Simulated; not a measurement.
C4H9B: geometry relaxation (part 1 of 2)

System: C4H9B, SMILES C=CB(C)C.
Method: RKS PBE-D4/def2-SVP.

The geometry: force-field start. Figures and captions count atoms from 1; the log counts them from 0 in places.

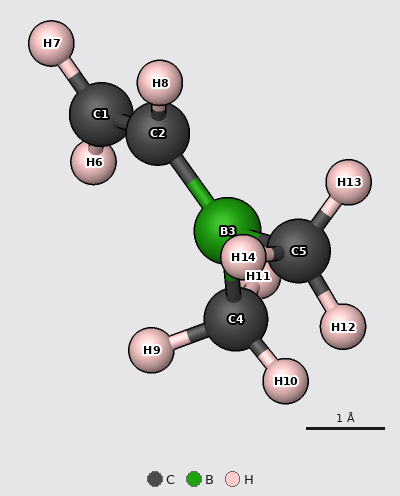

*The input geometry (ball-and-stick view, seen at a tilt; atoms are numbered from 1 in the order of the input).*

Bond lengths as drawn: B–C 1.54 to 1.63 Å, C–C 1.32 Å and C–H 1.03 to 1.18 Å.

## Input file
```yaml
crystal:
  periodic: [false, false, false]
  atoms:
    - {symbol: C, position_ang: [-2.162100, -0.248600, 0.259300]}
    - {symbol: C, position_ang: [-1.214400, 0.310500, -0.473300]}
    - {symbol: B, position_ang: [0.275500, 0.081800, -0.135600]}
    - {symbol: C, position_ang: [0.818900, -0.791500, 1.131500]}
    - {symbol: C, position_ang: [1.417900, 0.739500, -1.069700]}
    - {symbol: H, position_ang: [-2.027800, -0.803400, 1.121200]}
    - {symbol: H, position_ang: [-3.211700, -0.007400, -0.037400]}
    - {symbol: H, position_ang: [-1.409700, 0.939500, -1.345700]}
    - {symbol: H, position_ang: [0.340300, -0.335500, 2.105700]}
    - {symbol: H, position_ang: [1.852600, -0.847600, 1.239400]}
    - {symbol: H, position_ang: [0.340100, -1.832400, 1.040600]}
    - {symbol: H, position_ang: [2.454400, 0.508500, -0.672600]}
    - {symbol: H, position_ang: [1.251900, 0.396900, -2.105200]}
    - {symbol: H, position_ang: [1.261300, 1.860500, -1.029200]}
basis:
  gaussian: {orbitals: def2-SVP}
hamiltonian: {xc: pbe, dispersion: d4}
relax: {f_tol: 0.03, max_steps: 200}
```

Run as:
```bash
dft run in.yaml --threads 4 --pin off --events-out ev --progress --plain --max-ram 10444MiB
```

## Output
```
Functional definition: PBE
  name "PBE"
  cite "Perdew, Burke & Ernzerhof, Phys. Rev. Lett. 77, 3865 (1996) doi:10.1103/PhysRevLett.77.3865"
  parent pbe
  parameter kappa = 0.804
  parameter beta = 0.06672455060314922
  exchange = pbe_x(kappa = kappa, mu = beta*pi^2/3)
  correlation = pbe_c(beta = beta)
1308 factors; their error is unknown
mean field evaluation 1: about -4943.8136 eV, gradient 7.7e1 eV
mean field evaluation 2: about -4927.9190 eV, gradient 1.0e2 eV
mean field evaluation 4: about -4959.0910 eV, gradient 1.1e1 eV
mean field evaluation 8: about -4959.4409 eV, gradient 1.6e-1 eV
mean field evaluation 16: about -4959.3918 eV, gradient 2.0e-4 eV
mean field -4959.39183835 eV, -182.2542884627 hartree, gradient 7.3e-5 eV, S^2 0.000000; 0 other end points of the search recorded, 0 dependent functions left out
the calculation of the forces begins
reference -4959.39187277 eV, -182.2542897278 hartree; 19, 19 occupied and 96, 96 virtual orbitals, 1308 factors
relax step   1: F+E_penalty+E_count = -4959.64382135 eV  Δ(F+E_penalty+E_count) = +0.000e0 eV  max|allowed force component| = 4.725e0 eV/Å  Δτ_max = 0.0000 Å  (28 SCF iters, accepted)
these checks for a lower state are left out or cut short: starts, cluster_reference, orbital_swaps, neighbouring_geometries, increment
1308 factors; their error is unknown
mean field -4959.80363080 eV, -182.2694215563 hartree, gradient 2.3e-5 eV, S^2 0.000000; 0 other end points of the search recorded, 0 dependent functions left out
[... from here on the field's lines of each further geometry are left out, up to the last ...]
relax step   2: F+E_penalty+E_count = -4960.05468499 eV  Δ(F+E_penalty+E_count) = -4.109e-1 eV  max|allowed force component| = 1.280e0 eV/Å  Δτ_max = 0.1272 Å  (28 SCF iters, accepted)
relax step   3: F+E_penalty+E_count = -4960.07073588 eV  Δ(F+E_penalty+E_count) = -1.605e-2 eV  max|allowed force component| = 9.480e-1 eV/Å  Δτ_max = 0.2000 Å  (29 SCF iters, accepted)
relax step   4: F+E_penalty+E_count = -4960.14136197 eV  Δ(F+E_penalty+E_count) = -7.063e-2 eV  max|allowed force component| = 5.532e-1 eV/Å  Δτ_max = 0.1942 Å  (28 SCF iters, accepted)
relax step   5: F+E_penalty+E_count = -4960.16038866 eV  Δ(F+E_penalty+E_count) = -1.903e-2 eV  max|allowed force component| = 1.131e-1 eV/Å  Δτ_max = 0.0416 Å  (30 SCF iters, accepted)
relax step   6: F+E_penalty+E_count = -4960.16101458 eV  Δ(F+E_penalty+E_count) = -6.259e-4 eV  max|allowed force component| = 1.940e-2 eV/Å  Δτ_max = 0.0385 Å  (30 SCF iters, accepted)
relax step   7: F+E_penalty+E_count = -4960.16123077 eV  Δ(F+E_penalty+E_count) = -2.162e-4 eV  max|allowed force component| = 1.595e-1 eV/Å  Δτ_max = 0.0858 Å  (29 SCF iters, accepted)
relax step   8: F+E_penalty+E_count = -4960.16216501 eV  Δ(F+E_penalty+E_count) = -9.342e-4 eV  max|allowed force component| = 8.587e-2 eV/Å  Δτ_max = 0.0079 Å  (30 SCF iters, accepted)
relax step   9: F+E_penalty+E_count = -4960.16354260 eV  Δ(F+E_penalty+E_count) = -1.378e-3 eV  max|allowed force component| = 5.039e-2 eV/Å  Δτ_max = 0.0486 Å  (30 SCF iters, accepted)
relax step  10: F+E_penalty+E_count = -4960.15824125 eV  Δ(F+E_penalty+E_count) = +5.301e-3 eV  max|allowed force component| = 4.198e-1 eV/Å  Δτ_max = 0.1953 Å  (28 SCF iters, rejected (line search))
relax step  11: F+E_penalty+E_count = -4960.16456175 eV  Δ(F+E_penalty+E_count) = -1.019e-3 eV  max|allowed force component| = 5.284e-2 eV/Å  Δτ_max = 0.0642 Å  (30 SCF iters, accepted)
relax step  12: F+E_penalty+E_count = -4960.16515188 eV  Δ(F+E_penalty+E_count) = -5.901e-4 eV  max|allowed force component| = 1.234e-1 eV/Å  Δτ_max = 0.0975 Å  (29 SCF iters, accepted)
relax step  13: F+E_penalty+E_count = -4960.16872892 eV  Δ(F+E_penalty+E_count) = -3.577e-3 eV  max|allowed force component| = 1.713e-1 eV/Å  Δτ_max = 0.0555 Å  (29 SCF iters, accepted)
relax step  14: F+E_penalty+E_count = -4960.17592383 eV  Δ(F+E_penalty+E_count) = -7.195e-3 eV  max|allowed force component| = 2.129e-1 eV/Å  Δτ_max = 0.2000 Å  (27 SCF iters, accepted)
relax step  15: F+E_penalty+E_count = -4960.18642168 eV  Δ(F+E_penalty+E_count) = -1.050e-2 eV  max|allowed force component| = 8.669e-2 eV/Å  Δτ_max = 0.1722 Å  (27 SCF iters, accepted)
relax step  16: F+E_penalty+E_count = -4960.16781826 eV  Δ(F+E_penalty+E_count) = +1.860e-2 eV  max|allowed force component| = 5.668e-1 eV/Å  Δτ_max = 0.1953 Å  (28 SCF iters, rejected (line search))
relax step  17: F+E_penalty+E_count = -4960.18983087 eV  Δ(F+E_penalty+E_count) = -3.409e-3 eV  max|allowed force component| = 7.429e-2 eV/Å  Δτ_max = 0.0976 Å  (30 SCF iters, accepted)
relax step  18: F+E_penalty+E_count = -4960.19312629 eV  Δ(F+E_penalty+E_count) = -3.295e-3 eV  max|allowed force component| = 2.896e-2 eV/Å  Δτ_max = 0.0751 Å  (30 SCF iters, accepted)
relax step  19: F+E_penalty+E_count = -4960.19216781 eV  Δ(F+E_penalty+E_count) = +9.585e-4 eV  max|allowed force component| = 1.737e-1 eV/Å  Δτ_max = 0.1093 Å  (30 SCF iters, rejected (line search))
relax step  20: F+E_penalty+E_count = -4960.19402829 eV  Δ(F+E_penalty+E_count) = -9.020e-4 eV  max|allowed force component| = 5.361e-2 eV/Å  Δτ_max = 0.0533 Å  (30 SCF iters, accepted)
relax step  21: F+E_penalty+E_count = -4960.18980515 eV  Δ(F+E_penalty+E_count) = +4.223e-3 eV  max|allowed force component| = 2.002e-1 eV/Å  Δτ_max = 0.0731 Å  (30 SCF iters, rejected (line search))
relax step  22: F+E_penalty+E_count = -4960.19471052 eV  Δ(F+E_penalty+E_count) = -6.822e-4 eV  max|allowed force component| = 8.464e-3 eV/Å  Δτ_max = 0.0333 Å  (30 SCF iters, accepted)
the calculation of the forces begins
reference -4959.94494682 eV, -182.2746148243 hartree; 19, 19 occupied and 96, 96 virtual orbitals, 1308 factors
relax step  23: F+E_penalty+E_count = -4960.19496661 eV  Δ(F+E_penalty+E_count) = -2.561e-4 eV  max|allowed force component| = 2.483e-2 eV/Å  Δτ_max = 0.0366 Å  (30 SCF iters, accepted)
1308 factors; their error is unknown
mean field evaluation 192: about -4959.9449 eV, gradient 6.3e-5 eV
```

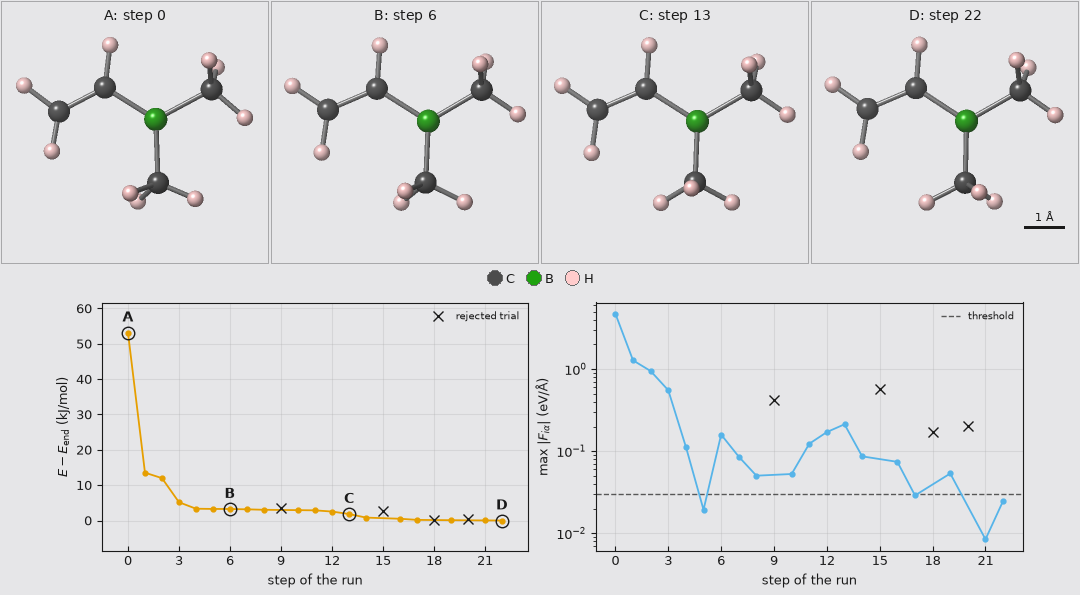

*Frames of the relaxation (ball-and-stick view, seen on its broad side) above the curves, on which the letters mark them (the first geometry is step 0 here and step 1 in the log).*

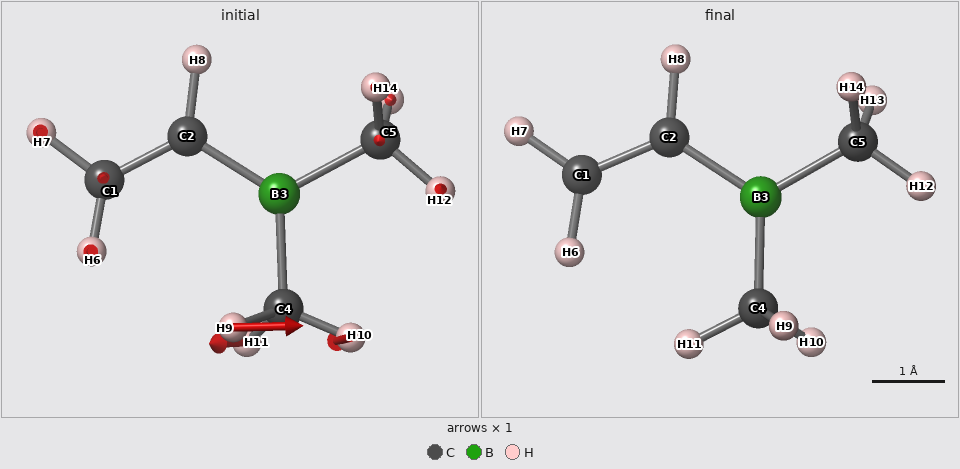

*Before (left) and after (right) the relaxation, at one scale (ball-and-stick view, seen on its broad side). The red arrows give the displacements, at true length.*

The energy falls by 53.2 kJ/mol in 22 geometry steps. Largest force component: 4.7 eV/Å at the start, 0.025 eV/Å at the end. The line search rejected the trial steps at points 9, 15, 18, 20 (counted from 0) and went back. H9 moves most after the best rigid fit: 1.00 Å. Largest moves by element: H 1.00 Å, C 0.16 Å, B 0.07 Å. Among the contacts that change: C4–H10 1.041 → 1.114 Å, C1–H6 1.034 → 1.104 Å, C4–H9 1.177 → 1.115 Å, B3–C4 1.632 → 1.577 Å. Among the angles that change: B3–C4–H11 106.5° → 117.0°, C1–C2–H8 123.9° → 116.6°, C2–C1–H7 115.8° → 122.9°. (Atoms are counted from 1 in the order of the input.)

```
mean field -4959.94491250 eV, -182.2746135629 hartree, gradient 1.9e-5 eV, S^2 0.000000; 1 other end points of the search recorded, 0 dependent functions left out
the calculation of the forces begins
reference -4959.94494682 eV, -182.2746148243 hartree; 19, 19 occupied and 96, 96 virtual orbitals, 1308 factors
Total energy: -4960.19500094 eV, -182.2838041436 hartree
Atom 0 at    -2.231335    -0.332898     0.125903 Å, force     0.004807    -0.004958    -0.001938 eV/Å
Atom 1 at    -1.189659     0.264826    -0.497770 Å, force    -0.002218    -0.001391     0.006078 eV/Å
Atom 2 at     0.313744     0.090413    -0.080295 Å, force    -0.000866     0.005421    -0.010202 eV/Å
Atom 3 at     0.752374    -0.774648     1.163449 Å, force     0.024832    -0.008371     0.021451 eV/Å
Atom 4 at     1.406776     0.828610    -0.951790 Å, force    -0.000911     0.004512    -0.006139 eV/Å
Atom 5 at    -2.076226    -0.996223     0.995262 Å, force    -0.000284     0.004309    -0.002059 eV/Å
Atom 6 at    -3.279490    -0.197782    -0.194674 Å, force    -0.000916     0.002005     0.000527 eV/Å
Atom 7 at    -1.433884     0.911734    -1.363676 Å, force     0.001977    -0.001964     0.000634 eV/Å
Atom 8 at     1.290624    -0.114398     1.882967 Å, force    -0.016503    -0.020950    -0.020526 eV/Å
Atom 9 at     1.515577    -1.523383     0.851265 Å, force    -0.024212     0.018403     0.008363 eV/Å
Atom 10 at    -0.049988    -1.301492     1.717183 Å, force     0.015559     0.007193    -0.005234 eV/Å
Atom 11 at     2.457654     0.679964    -0.633842 Å, force    -0.006129     0.002711    -0.000439 eV/Å
Atom 12 at     1.314544     0.513450    -2.016377 Å, force     0.001927     0.003085     0.009944 eV/Å
Atom 13 at     1.196491     1.922628    -0.968606 Å, force     0.002938    -0.010004    -0.000461 eV/Å
Dipole moment:    -0.063249    -0.004120     0.002809 e Å
```

## Trajectory as extended XYZ (Å, eV, eV/Å), 23 frames, from step=1 to step=23
```
14
Properties=species:S:1:pos:R:3:forces:R:3 step=1 energy=-4959.64382
C    -2.1621   -0.2486    0.2593   -2.8253   1.7520  -2.0652
C    -1.2144    0.3105   -0.4733    1.9724   0.0591  -0.2099
B     0.2755    0.0818   -0.1356    2.1537  -0.1895   0.4369
C     0.8189   -0.7915    1.1315   -4.7248   0.4435   0.2366
C     1.4179    0.7395   -1.0697   -0.2562   0.1585   1.3264
H    -2.0278   -0.8034    1.1212    0.5766  -1.5910   2.1844
H    -3.2117   -0.0074   -0.0374    0.0785  -0.4241   0.3755
H    -1.4097    0.9395   -1.3457   -0.5443   0.1462  -0.2700
H     0.3403   -0.3355    2.1057    0.7623  -0.7248  -1.2548
H     1.8526   -0.8476    1.2394    2.4525  -0.1977   0.2189
H     0.3401   -1.8324    1.0406    0.6232   0.8120   0.2523
H     2.4544    0.5085   -0.6726   -0.6573   0.1729  -0.6358
H     1.2519    0.3969   -2.1052    0.2461   0.1023  -0.3335
H     1.2613    1.8605   -1.0292    0.1427  -0.5195  -0.2619
14
Properties=species:S:1:pos:R:3:forces:R:3 step=2 energy=-4960.05469
C    -2.1681   -0.1762    0.3064   -1.1310  -0.1945  -1.2798
C    -1.1721    0.3230   -0.4527    0.6081   0.0668   0.3105
B     0.3359    0.0894   -0.1215    0.6254  -0.1398   0.2158
C     0.7495   -0.7950    1.1558   -1.1618   0.3363  -0.0689
C     1.4284    0.7548   -1.0844    0.0160  -0.1081   0.6673
H    -2.0179   -0.8772    1.1308    0.2059   0.0157   0.4358
H    -3.2257   -0.0737   -0.0493    0.3044   0.1134   0.4704
H    -1.3956    0.9377   -1.3398   -0.3440   0.0545  -0.0524
H     0.2955   -0.3645    2.0984    0.2764  -0.1474  -0.4576
H     1.8240   -0.8819    1.2969    0.6371  -0.1400   0.1301
H     0.2940   -1.8195    1.0868    0.2400   0.2629  -0.0333
H     2.4853    0.5379   -0.7924   -0.2770   0.0447  -0.1891
H     1.2608    0.4499   -2.1378    0.0121   0.0000  -0.0961
H     1.2932    1.8661   -1.0680   -0.0115  -0.1644  -0.0525
14
Properties=species:S:1:pos:R:3:forces:R:3 step=3 energy=-4960.07074
C    -2.2054   -0.2186    0.2587    0.1882  -0.0403  -0.0534
C    -1.1856    0.2888   -0.4801   -0.9480   0.0902  -0.1438
B     0.3239    0.0794   -0.1439   -0.1515   0.0278  -0.4436
C     0.7564   -0.7847    1.0998   -0.2335   0.2944  -0.0861
C     1.4323    0.7490   -1.0432    0.3346  -0.0788   0.3211
H    -2.0015   -0.8229    1.1531   -0.0236  -0.1182   0.2079
H    -3.2735   -0.0780    0.0105    0.0651   0.0484  -0.0189
H    -1.5529    0.8701   -1.3578    0.4738  -0.0149   0.0568
H     0.3783   -0.2617    2.0016    0.0506  -0.0102   0.2337
H     1.8482   -0.8716    1.1690    0.2853  -0.1525   0.1819
H     0.2939   -1.7869    1.1211   -0.0522  -0.1828  -0.0042
H     2.4160    0.4152   -0.6506    0.1682   0.2392  -0.3532
H     1.3695    0.5330   -2.1310   -0.1190  -0.1174   0.0335
H     1.3877    1.8596   -0.9783   -0.0379   0.0151   0.0682
14
Properties=species:S:1:pos:R:3:forces:R:3 step=4 energy=-4960.14136
C    -2.1948   -0.2529    0.2349   -0.1755   0.5532   0.0530
C    -1.1729    0.2888   -0.4751   -0.0513  -0.1866   0.0023
B     0.3450    0.0728   -0.1303    0.1152  -0.0564   0.0613
C     0.7457   -0.7899    1.1425    0.0707   0.1077  -0.1074
C     1.4362    0.7552   -1.0574    0.2079  -0.1072   0.1278
H    -2.0277   -0.8417    1.1577    0.0439  -0.0631  -0.1792
H    -3.2575   -0.0259   -0.0013    0.1979  -0.2096  -0.0168
H    -1.4383    0.9086   -1.3567   -0.0428  -0.0486   0.0701
H     0.3368   -0.3230    2.0656    0.0098   0.0382   0.0169
H     1.8404   -0.9025    1.2767   -0.0424  -0.0348   0.0170
H     0.2879   -1.8021    1.1144    0.0156  -0.0247  -0.0377
H     2.4965    0.5192   -0.7934   -0.2985   0.0629  -0.0832
H     1.2739    0.5006   -2.1306   -0.0256  -0.0048   0.0615
H     1.3161    1.8636   -1.0181   -0.0252  -0.0263   0.0144
14
Properties=species:S:1:pos:R:3:forces:R:3 step=5 energy=-4960.16039
C    -2.1985   -0.2183    0.2349   -0.0653  -0.0180   0.0284
C    -1.1654    0.2908   -0.4722    0.1131   0.0037  -0.0001
B     0.3529    0.0668   -0.1179   -0.0344   0.0076  -0.0007
C     0.7596   -0.7891    1.1496    0.0054   0.0017   0.0077
C     1.4275    0.7491   -1.0509   -0.0030  -0.0205   0.0009
H    -2.0337   -0.8424    1.1312    0.0040  -0.0038  -0.0052
H    -3.2534   -0.0411   -0.0388   -0.0160  -0.0047   0.0086
H    -1.4253    0.9066   -1.3551    0.0079   0.0075  -0.0218
H     0.3662   -0.3091    2.0739   -0.0001   0.0029   0.0018
H     1.8516   -0.9225    1.2804   -0.0107   0.0021  -0.0145
H     0.2887   -1.7965    1.1278   -0.0016   0.0027  -0.0029
H     2.4842    0.5172   -0.8180    0.0202  -0.0090   0.0064
H     1.2342    0.5051   -2.1191   -0.0092  -0.0034  -0.0146
H     1.2985    1.8544   -0.9967   -0.0105   0.0312   0.0059
14
Properties=species:S:1:pos:R:3:forces:R:3 step=6 energy=-4960.16101
C    -2.1991   -0.2257    0.2293   -0.0152  -0.0011  -0.0046
C    -1.1640    0.2872   -0.4745    0.0164   0.0019  -0.0125
B     0.3524    0.0655   -0.1183   -0.0117  -0.0134  -0.0086
C     0.7594   -0.7851    1.1518   -0.0055  -0.0002   0.0194
C     1.4270    0.7484   -1.0506   -0.0005   0.0050  -0.0052
H    -2.0321   -0.8591    1.1184   -0.0035   0.0068   0.0105
H    -3.2552   -0.0454   -0.0399    0.0050  -0.0114  -0.0024
H    -1.4217    0.9044   -1.3581    0.0048   0.0069   0.0120
H     0.3929   -0.2824    2.0756    0.0065   0.0040  -0.0064
H     1.8499   -0.9406    1.2662   -0.0009  -0.0024  -0.0064
H     0.2640   -1.7805    1.1527    0.0018  -0.0024   0.0011
H     2.4838    0.5052   -0.8266    0.0029  -0.0008   0.0009
H     1.2244    0.5245   -2.1217   -0.0032   0.0006   0.0008
H     1.3053    1.8543   -0.9753    0.0032   0.0065   0.0015
14
Properties=species:S:1:pos:R:3:forces:R:3 step=7 energy=-4960.16123
C    -2.2015   -0.2419    0.2153    0.0832   0.0295  -0.0419
C    -1.1617    0.2786   -0.4800   -0.1595   0.0134  -0.0211
B     0.3511    0.0596   -0.1203    0.0249  -0.0085  -0.0028
C     0.7603   -0.7784    1.1558   -0.0601  -0.0577   0.1123
C     1.4252    0.7470   -1.0491   -0.0035   0.0722  -0.0461
H    -2.0315   -0.8811    1.0993   -0.0172  -0.0051   0.0197
H    -3.2589   -0.0646   -0.0526    0.0307  -0.0016  -0.0144
H    -1.4154    0.9038   -1.3609    0.0041  -0.0213   0.0424
H     0.4552   -0.2234    2.0777    0.0533  -0.0587  -0.1150
H     1.8475   -0.9826    1.2327   -0.0498  -0.0034   0.0146
H     0.2120   -1.7480    1.2092    0.0716   0.0920   0.0133
H     2.4811    0.4790   -0.8446   -0.0288   0.0192  -0.0154
H     1.2030    0.5686   -2.1267    0.0227   0.0128   0.0659
H     1.3208    1.8541   -0.9268    0.0283  -0.0830  -0.0117
```

A run of the calculation behind this (14 atoms in its input) needed 26 s on 4 threads of Arm Neoverse V2. The host was shared, and the program was a development build.
